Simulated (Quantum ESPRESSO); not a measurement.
# KZnF3 (Pm-3m): functionals and potentials for phonons

Wanted: the same phonon run on KZnF3 (Pm-3m) at several levels.

Method: DFT LDA, scalar-relativistic, plane waves, PseudoDojo norm-conserving pseudopotentials, in Quantum ESPRESSO 7.5.

### Step 1. Starting point

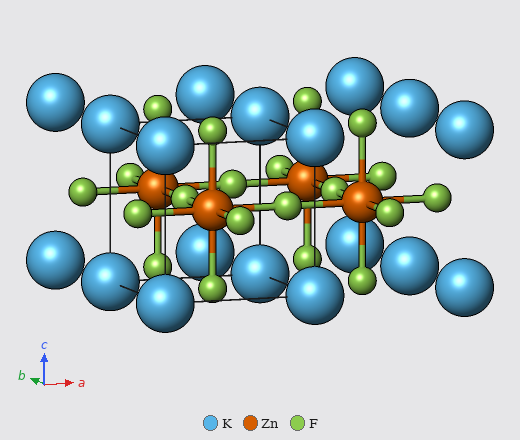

The cell as given, slightly off an axis (potassium blue, zinc orange, fluorine green). 2×2×1 cells are drawn. Some periodic images of atoms are drawn too.

### Step 2. A probe with smearing

A cheap run with smearing and empty bands tells whether the crystal has a gap, which decides between fixed occupations and smearing later on.

probe.in

```
&control
   calculation = 'scf'
   prefix = 'x'
   outdir = './tmp'
   pseudo_dir = './pseudo'
   tprnfor = .true.
   tstress = .true.
   verbosity = 'high'
/
&system
   ibrav = 1
   celldm(1) = 7.6533908
   nat = 5
   ntyp = 3
   ecutwfc = 84.0
   occupations = 'smearing'
   smearing = 'gaussian'
   degauss = 0.01
/
&electrons
   conv_thr = 1.0d-07
   mixing_beta = 0.7
   electron_maxstep = 100
/
ATOMIC_SPECIES
 K      39.0983  K.upf
 Zn     65.3800  Zn.upf
 F      18.9984  F.upf
ATOMIC_POSITIONS crystal
 K      0.000000000   0.000000000   0.000000000
 Zn     0.500000000   0.500000000   0.500000000
 F      0.500000000   0.500000000   0.000000000
 F      0.000000000   0.500000000   0.500000000
 F      0.500000000   0.000000000   0.500000000
K_POINTS automatic
 4 4 4 0 0 0
```

Run with:

```sh
$ OMP_NUM_THREADS=1 mpirun -n 8 pw.x -nk 8 -in probe.in > probe.out
```

The program printed:

```text
[banners, grids, parts of the stress and lines that vanish by symmetry left out]
Program PWSCF v.7.5
     bravais-lattice index     =            1
     lattice parameter (alat)  =       7.6534  a.u.
[...]
kinetic-energy cutoff     =      84.0000  Ry
     charge density cutoff     =     336.0000  Ry
     scf convergence threshold =      1.0E-07
[...]
Exchange-correlation= SLA  PW   NOGX NOGC
                           (   1   4   0   0   0   0   0)
[...]
48 Sym. Ops., with inversion, found
[...]
(     0          1          0      )
                  (     0          0          1      )
[...]
(  0.0000000  1.0000000  0.0000000 )
                  (  0.0000000  0.0000000  1.0000000 )
[...]
(     0         -1          0      )
                  (     0          0          1      )
[...]
( -1.0000000  0.0000000  0.0000000 )
                  (  0.0000000  1.0000000  0.0000000 )
[...]
number of k points=    10  Gaussian smearing, width (Ry)=  0.0100
[...]
End of self-consistent calculation
[...]
the Fermi energy is     5.2160 ev
!    total energy              =    -625.58829531 Ry
[...]
convergence has been achieved in   7 iterations
[...]
atom    1 type  1   force =     0.00000000    0.00000000    0.00000000
     atom    2 type  2   force =     0.00000000    0.00000000    0.00000000
     atom    3 type  3   force =     0.00000000    0.00000000    0.00000000
     atom    4 type  3   force =     0.00000000    0.00000000    0.00000000
     atom    5 type  3   force =     0.00000000    0.00000000    0.00000000
[...]
Total force =     0.000000     Total SCF correction =     0.000000
[...]
total   stress  (Ry/bohr**3)                   (kbar)     P=      -51.11
[...]
XML data file, charge density, pseudopotentials, collected wavefunctions

   JOB DONE.
```

It took 5.2 s on 8 MPI ranks of Arm Neoverse V2, shared host; 40 s of CPU time.

Numbers from this step:

```
volume per atom   : 13.29 Å³
pressure          : -5.111 GPa
gap on the k-mesh : 3.736 eV
```

A gap of 3.7 eV opens on this mesh, so the crystal is taken as an insulator; the start stands at -5.1 GPa.

### Step 3. Relaxing the cell and atoms

The relaxation runs at a cutoff a fifth above that of the response, since stress converges more slowly with the basis than frequencies do. Forces and stress are brought to rest with tight thresholds.

relax.in

```
&control
   calculation = 'vc-relax'
   prefix = 'x'
   outdir = './tmp'
   pseudo_dir = './pseudo'
   tprnfor = .true.
   tstress = .true.
   forc_conv_thr = 2.0d-05
   etot_conv_thr = 1.0d-07
   nstep = 40
/
&system
   ibrav = 1
   celldm(1) = 7.6533908
   nat = 5
   ntyp = 3
   ecutwfc = 101
   occupations = 'fixed'
   nbnd = 27
/
&electrons
   conv_thr = 1.0d-11
   mixing_beta = 0.7
   electron_maxstep = 100
/
&ions
/
&cell
   press_conv_thr = 0.2
/
ATOMIC_SPECIES
 K      39.0983  K.upf
 Zn     65.3800  Zn.upf
 F      18.9984  F.upf
ATOMIC_POSITIONS crystal
 K      0.000000000   0.000000000   0.000000000
 Zn     0.500000000   0.500000000   0.500000000
 F      0.500000000   0.500000000   0.000000000
 F      0.000000000   0.500000000   0.500000000
 F      0.500000000   0.000000000   0.500000000
K_POINTS automatic
 6 6 6 0 0 0
```

Run with:

```sh
$ OMP_NUM_THREADS=1 mpirun -n 8 pw.x -nk 8 -in relax.in > relax.out
```

The program printed:

```text
[banners, grids, parts of the stress and lines that vanish by symmetry left out]
[banner, memory and clock lines left out]
Program PWSCF v.7.5

[...]
kinetic-energy cutoff     =     101.0000  Ry
     charge density cutoff     =     404.0000  Ry
     scf convergence threshold =      1.0E-11
[...]
energy convergence thresh.=      1.0E-07
     force convergence thresh. =      2.0E-05
     press convergence thresh. =      2.0E-01
     Exchange-correlation= SLA  PW   NOGX NOGC
                           (   1   4   0   0   0   0   0)
[...]
48 Sym. Ops., with inversion, found
[...]
number of k points=    20
[...]
End of self-consistent calculation
[...]
highest occupied, lowest unoccupied level (ev):     4.6019    8.3380
!    total energy              =    -625.58837530 Ry
[...]
convergence has been achieved in  11 iterations
[...]
atom    1 type  1   force =     0.00000000    0.00000000    0.00000000
     atom    2 type  2   force =     0.00000000    0.00000000    0.00000000
     atom    3 type  3   force =     0.00000000    0.00000000    0.00000000
     atom    4 type  3   force =     0.00000000    0.00000000    0.00000000
     atom    5 type  3   force =     0.00000000    0.00000000    0.00000000
     Total force =     0.000000     Total SCF correction =     0.000000
[...]
total   stress  (Ry/bohr**3)                   (kbar)     P=      -50.81
[...]
number of bfgs steps    =   0
[...]
CELL_PARAMETERS (alat=  7.65339080)
[...]
ATOMIC_POSITIONS (crystal)
K                0.0000000000        0.0000000000        0.0000000000
Zn               0.5000000000        0.5000000000        0.5000000000
F                0.5000000000        0.5000000000        0.0000000000
F                0.0000000000        0.5000000000        0.5000000000
[...]
New effective cutoffs (rho, wfc):  410.10  102.75
[...]
End of self-consistent calculation
[...]
highest occupied, lowest unoccupied level (ev):     5.0242    8.8383
!    total energy              =    -625.59158441 Ry
[...]
convergence has been achieved in   9 iterations
[...]
atom    1 type  1   force =     0.00000000    0.00000000    0.00000000
     atom    2 type  2   force =     0.00000000    0.00000000    0.00000000
     atom    3 type  3   force =     0.00000000    0.00000000    0.00000000
     atom    4 type  3   force =     0.00000000    0.00000000    0.00000000
     atom    5 type  3   force =     0.00000000    0.00000000    0.00000000
     Total force =     0.000000     Total SCF correction =     0.000000
[...]
total   stress  (Ry/bohr**3)                   (kbar)     P=      -30.66
[...]
number of bfgs steps    =   1
[...]
CELL_PARAMETERS (alat=  7.65339080)
[...]
ATOMIC_POSITIONS (crystal)
[...]
New effective cutoffs (rho, wfc):  420.70  105.41
[...]
End of self-consistent calculation
[...]
highest occupied, lowest unoccupied level (ev):     5.6708    9.6037
!    total energy              =    -625.59313983 Ry
[...]
convergence has been achieved in  11 iterations
[...]
atom    1 type  1   force =     0.00000000    0.00000000    0.00000000
     atom    2 type  2   force =     0.00000000    0.00000000    0.00000000
     atom    3 type  3   force =     0.00000000    0.00000000    0.00000000
     atom    4 type  3   force =     0.00000000    0.00000000    0.00000000
[...]
Total force =     0.000000     Total SCF correction =     0.000000
[...]
total   stress  (Ry/bohr**3)                   (kbar)     P=        4.05
[...]
number of bfgs steps    =   2
[...]
CELL_PARAMETERS (alat=  7.65339080)
[...]
ATOMIC_POSITIONS (crystal)
[...]
New effective cutoffs (rho, wfc):  419.47  105.10
[...]
End of self-consistent calculation
[...]
highest occupied, lowest unoccupied level (ev):     5.5952    9.5142
!    total energy              =    -625.59316358 Ry
[...]
convergence has been achieved in   9 iterations
[...]
Total force =     0.000000     Total SCF correction =     0.000000
[...]
total   stress  (Ry/bohr**3)                   (kbar)     P=       -0.26
[...]
number of bfgs steps    =   3
[...]
CELL_PARAMETERS (alat=  7.65339080)
[...]
ATOMIC_POSITIONS (crystal)
[...]
New effective cutoffs (rho, wfc):  419.55  105.12
[...]
End of self-consistent calculation
[...]
highest occupied, lowest unoccupied level (ev):     5.5997    9.5195
!    total energy              =    -625.59316368 Ry
[...]
convergence has been achieved in   7 iterations
[...]
atom    3 type  3   force =     0.00000000    0.00000000    0.00000000
     atom    4 type  3   force =     0.00000000    0.00000000    0.00000000
     atom    5 type  3   force =     0.00000000    0.00000000    0.00000000
     Total force =     0.000000     Total SCF correction =     0.000000
[...]
total   stress  (Ry/bohr**3)                   (kbar)     P=       -0.00
[...]
bfgs converged in   5 scf cycles and   4 bfgs steps
[...]
End of BFGS Geometry Optimization
     Final enthalpy           =    -625.5931636773 Ry
     File ./tmp/x.bfgs deleted, as requested
[...]
CELL_PARAMETERS (alat=  7.65339080)
[...]
ATOMIC_POSITIONS (crystal)
[...]
F                0.0000000000        0.5000000000        0.5000000000
F                0.5000000000        0.0000000000        0.5000000000
[...]
Final scf calculation at the relaxed structure.
[...]
kinetic-energy cutoff     =     101.0000  Ry
     charge density cutoff     =     404.0000  Ry
     scf convergence threshold =      1.0E-13
[...]
press convergence thresh. =      2.0E-01
     Exchange-correlation= SLA  PW   NOGX NOGC
                           (   1   4   0   0   0   0   0)
[...]
48 Sym. Ops., with inversion, found
[...]
number of k points=    20
[...]
End of self-consistent calculation
[...]
highest occupied, lowest unoccupied level (ev):     5.5997    9.5195
!    total energy              =    -625.59314998 Ry
[...]
convergence has been achieved in  12 iterations
[...]
atom    1 type  1   force =     0.00000000    0.00000000    0.00000000
     atom    2 type  2   force =     0.00000000    0.00000000    0.00000000
     atom    3 type  3   force =     0.00000000    0.00000000    0.00000000
     atom    4 type  3   force =     0.00000000    0.00000000    0.00000000
     atom    5 type  3   force =     0.00000000    0.00000000    0.00000000
     Total force =     0.000000     Total SCF correction =     0.000000
[...]
total   stress  (Ry/bohr**3)                   (kbar)     P=       -0.04
[...]
XML data file, charge density, pseudopotentials, collected wavefunctions
```

The job ended after 59 s (8 MPI ranks; 7.8 min of CPU time).

Step by step:

```csv
step,energy less that of the first step (eV),largest force (eV/Å),pressure (GPa),volume (Å³)
1,0.0000,0.0000,-5.08,66.43
2,-0.0437,0.0000,-3.07,64.72
3,-0.0648,0.0000,0.40,62.29
4,-0.0651,0.0000,-0.03,62.57
5,-0.0651,0.0000,0.00,62.55
6,-0.0650,0.0000,0.00,62.55
```

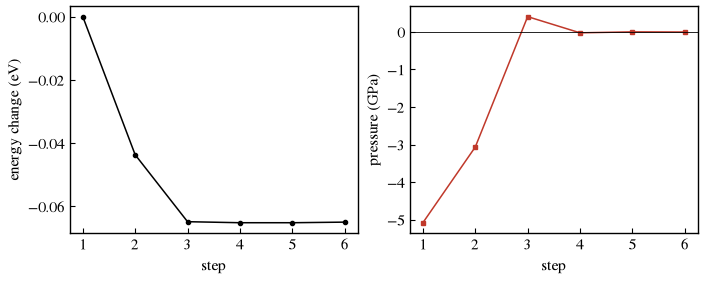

Energy and pressure along the relaxation.

```csv
"conventional cell, symmetrised",before,after,change
a (Å),4.050,3.970,-2.0 %
b (Å),4.050,3.970,-2.0 %
c (Å),4.050,3.970,-2.0 %
volume (Å³/atom),13.29,12.51,-5.8 %
```

Final coordinates:

```xyz
5
Lattice="3.9695 0.0000 0.0000 0.0000 3.9695 0.0000 0.0000 0.0000 3.9695" Properties=species:S:1:pos:R:3 pbc="T T T"
K     0.0000    0.0000    0.0000
Zn    1.9848    1.9848    1.9848
F     1.9848    1.9848    0.0000
F     0.0000    1.9848    1.9848
F     1.9848    0.0000    1.9848
```

The last row of the table of steps is pw.x's closing run on a basis chosen anew for the final cell, so its energy can jump.

This step gave:

```yaml
volume_per_atom: 12.51 Å³
pressure: -0.004 GPa
gap_on_the_k_mesh: 3.920 eV
```

The volume changes by -5.8 % from the cell with which this run began.

### Step 4. Ground state

Perturbation theory inherits every error of the wavefunctions, so the threshold is set near the limit of the arithmetic. With a gap, occupations are fixed, which also allows the response to an electric field.

scf.in

```
&control
   calculation = 'scf'
   prefix = 'x'
   outdir = './tmp'
   pseudo_dir = './pseudo'
   tprnfor = .true.
   tstress = .true.
/
&system
   ibrav = 1
   celldm(1) = 7.50136061
   nat = 5
   ntyp = 3
   ecutwfc = 84.0
   occupations = 'fixed'
   nbnd = 27
/
&electrons
   conv_thr = 1.0d-12
   mixing_beta = 0.7
   electron_maxstep = 100
/
ATOMIC_SPECIES
 K      39.0983  K.upf
 Zn     65.3800  Zn.upf
 F      18.9984  F.upf
ATOMIC_POSITIONS crystal
 K      0.000000000   0.000000000   0.000000000
 Zn     0.500000000   0.500000000   0.500000000
 F      0.500000000   0.500000000   0.000000000
 F      0.000000000   0.500000000   0.500000000
 F      0.500000000   0.000000000   0.500000000
K_POINTS automatic
 6 6 6 0 0 0
```

Run with:

```sh
$ OMP_NUM_THREADS=1 mpirun -n 8 pw.x -nk 8 -in scf.in > scf.out
```

The program printed:

```text
[banners, grids, parts of the stress and lines that vanish by symmetry left out]
[banner, memory and clock lines left out]
Program PWSCF v.7.5

[...]
kinetic-energy cutoff     =      84.0000  Ry
     charge density cutoff     =     336.0000  Ry
     scf convergence threshold =      1.0E-12
[...]
Exchange-correlation= SLA  PW   NOGX NOGC
                           (   1   4   0   0   0   0   0)
[...]
48 Sym. Ops., with inversion, found
[...]
number of k points=    20
[...]
End of self-consistent calculation
[...]
highest occupied, lowest unoccupied level (ev):     5.5996    9.5195
!    total energy              =    -625.59307242 Ry
[...]
convergence has been achieved in  11 iterations
[...]
atom    1 type  1   force =     0.00000000    0.00000000    0.00000000
     atom    2 type  2   force =     0.00000000    0.00000000    0.00000000
     atom    3 type  3   force =     0.00000000    0.00000000    0.00000000
     atom    4 type  3   force =     0.00000000    0.00000000    0.00000000
     atom    5 type  3   force =     0.00000000    0.00000000    0.00000000
     Total force =     0.000000     Total SCF correction =     0.000000
[...]
total   stress  (Ry/bohr**3)                   (kbar)     P=       -0.08
[...]
XML data file, charge density, pseudopotentials, collected wavefunctions
```

Run time: 9.1 s. Hardware: 8 MPI ranks; 72 s of CPU time.

This step gave:

- pressure: -0.008 GPa

The cell stands at -0.008 GPa, close enough for phonons.

[end of part 1 of 4]

[Host names and launcher messages were left out of these logs when they were recorded.]

[Logs are printed without paths, hosts, clocks, repeated set-up lines and the standing remarks that a program may print on its own settings, such as how far it seeks lower states.]

[Hosts, paths, dates, database ids (printed as entryN), source tags and the programs' standing remarks are cut or masked in the printed files.]
